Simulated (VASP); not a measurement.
# Bands of TiAl₃ along high-symmetry lines, by element

TiAl₃ in the tetragonal space group I4/mmm, a = 3.812 Å and c = 8.561 Å. A PBEsol calculation by VASP (7 × 7 × 7 k-points). The size of the dots shows how much of each state lies on each element, as shares of the weight projected on atoms.

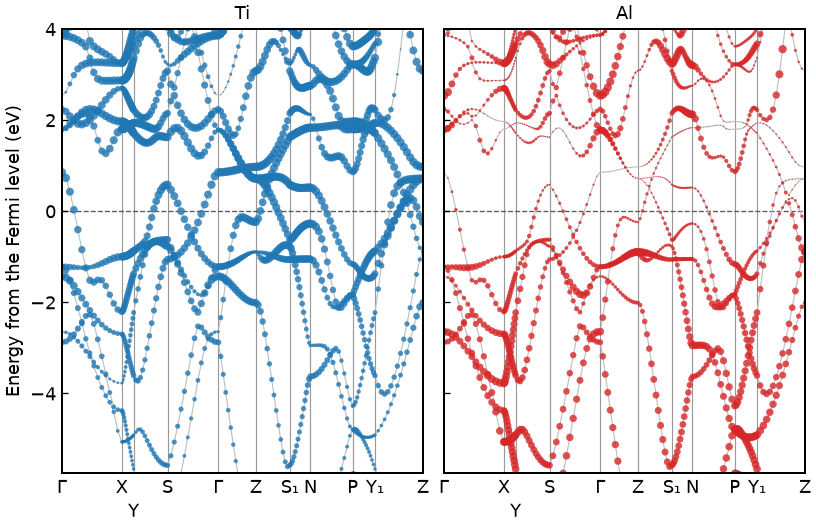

Within 0.3 eV of the Fermi level the states on these lines have 87 % of their weight on Ti and 13 % on Al. The structure is taken as given: this run doesn't tell whether it is the form that the compound takes at room conditions.

The run (VASP, SCF and bands, PBEsol, TiAl3, 4 atoms, k-mesh 7×7×7, cutoff 400 eV) took 98 s on 4 MPI ranks of AMD EPYC 7571, shared host.
